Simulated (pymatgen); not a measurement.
# Replacing Br by I in NH₄Br: what the powder lines tell

NH₄Br (space group P4̄3m, No. 215), a = 4.000 Å. Kinematic patterns for Cu Kα₁ radiation (1.5406 Å), with 5 %, 10 % and 50 % of the Br atoms replaced at random by I. Each pattern is scaled to its strongest line.

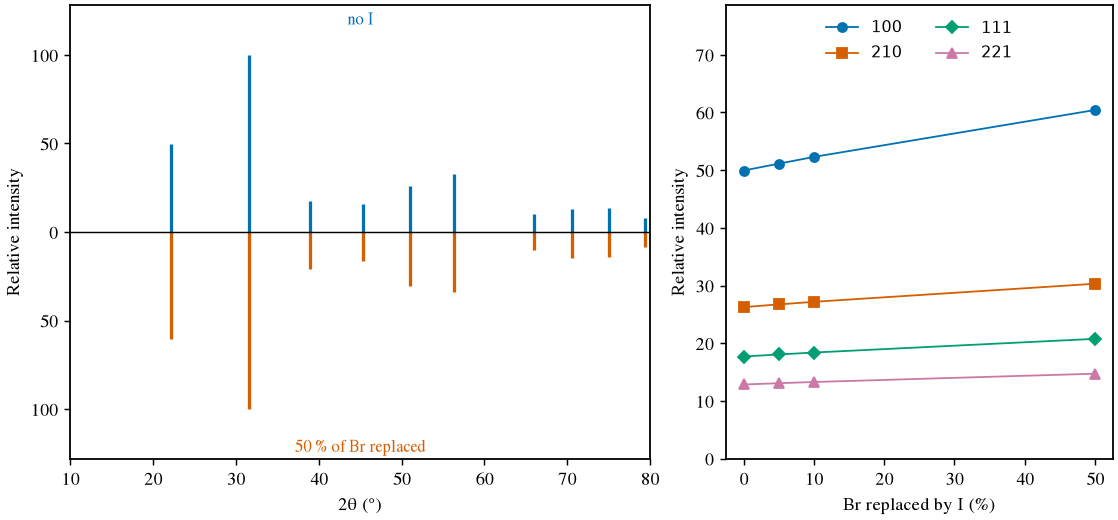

(100) at 22.21° changes most, from 50 % of the strongest line to 60 %. I has 53 electrons, Br 35, so the site scatters X-rays more strongly, and lines in which it adds to or cancels the other atoms grow or fade. The cell was kept fixed, so the lines stay where they are; in a real solid solution the lattice constants would change too and shift them.

Values given without a source come from calculations.

Wall times of the underlying runs (pymatgen, X-ray powder pattern, H4BrN): 4 runs, 1.6 s each, on 1 thread of Arm Neoverse V1, shared host.
